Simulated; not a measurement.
System: LaZn₂, space group Imma (No. 74), 6 atoms in the cell.

```yaml
crystal:
  lattice:
    - [-2.33850, 3.80750, 3.87450]
    - [2.33850, -3.80750, 3.87450]
    - [2.33850, 3.80750, -3.87450]
  atoms:
    - { symbol: La, position: [0.79400, 0.54400, 0.25000] }
    - { symbol: La, position: [0.20600, 0.45600, 0.75000] }
    - { symbol: Zn, position: [0.22100, 0.16400, 0.05700] }
    - { symbol: Zn, position: [0.60700, 0.16400, 0.44300] }
    - { symbol: Zn, position: [0.77900, 0.83600, 0.94300] }
    - { symbol: Zn, position: [0.39300, 0.83600, 0.55700] }
```

Method: DFT, PBE, PAW with the program's default frozen-core files, scalar-relativistic, no spin polarisation, 7×9×9 k mesh, 420 eV cutoff, Fermi-Dirac smearing of 0.05 eV.

Predict the main features of the band structure and density of states. The path is Γ–X–F2–Σ0–Γ–Y0–U0–X–Γ.

A metal: 3 bands cross the Fermi level along this path. At Γ the nearest levels lie 0.37 eV below and 0.57 eV above the Fermi level. The density of states at the Fermi level is about 5.5 per eV and cell (mean within 0.25 eV), or 0.91 per atom. By projected weight, the states within 0.3 eV of the Fermi level are La 5d (80 %); the projections cover about 75 % of the total there.

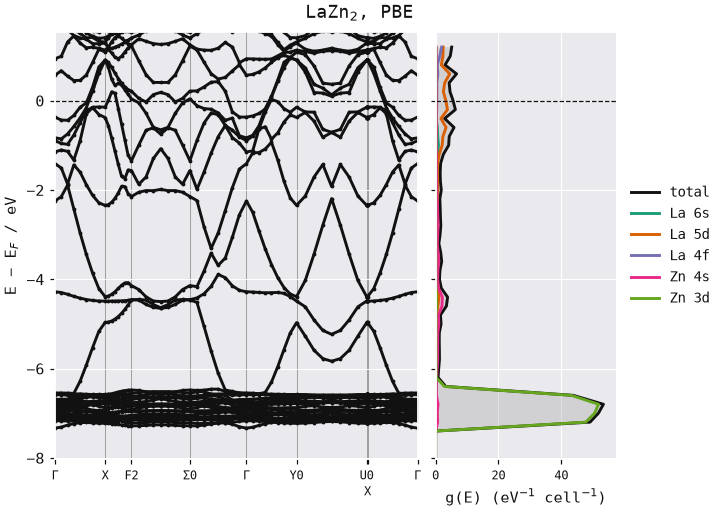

Band structure and density of states. Energies are counted from the Fermi level. The path runs straight from each named point to the next. The partial curves are projected on Löwdin-orthogonalised atomic shells.

The run behind this (6 atoms in its input) took 81 s of wall time on 2 threads (processor not recorded). The program was a development build.
